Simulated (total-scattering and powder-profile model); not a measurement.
# How small particles of MnSe₂O₅ scatter

MnSe₂O₅ in the monoclinic space group C2/c, a = 8.018 Å, b = 10.921 Å, c = 5.783 Å and β = 117.7° (computed by DFT). The scattering of X-rays by spheres cut from this crystal, 1.6, 2.4 and 3 nm across, was summed over all pairs of atoms (Debye's formula). The particles keep the crystal's positions; real surfaces would relax.

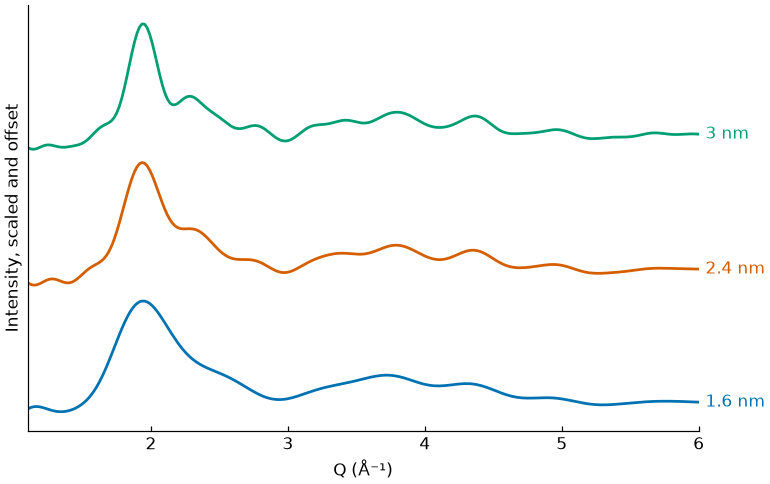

The strongest peak of the largest particle stands at 1.93 Å⁻¹. Its width at half height, counted from the valleys beside it, shrinks from 0.54 Å⁻¹ at 1.6 nm to 0.24 Å⁻¹ at 3 nm. A sphere of diameter D gives peaks about 7/D wide, 0.23 Å⁻¹ for 3 nm. The smallest particle has only 151 atoms, the largest 1013. With so few, the lines of the crystal become broad humps. Whether MnSe₂O₅ takes this structure at room conditions isn't tested here.
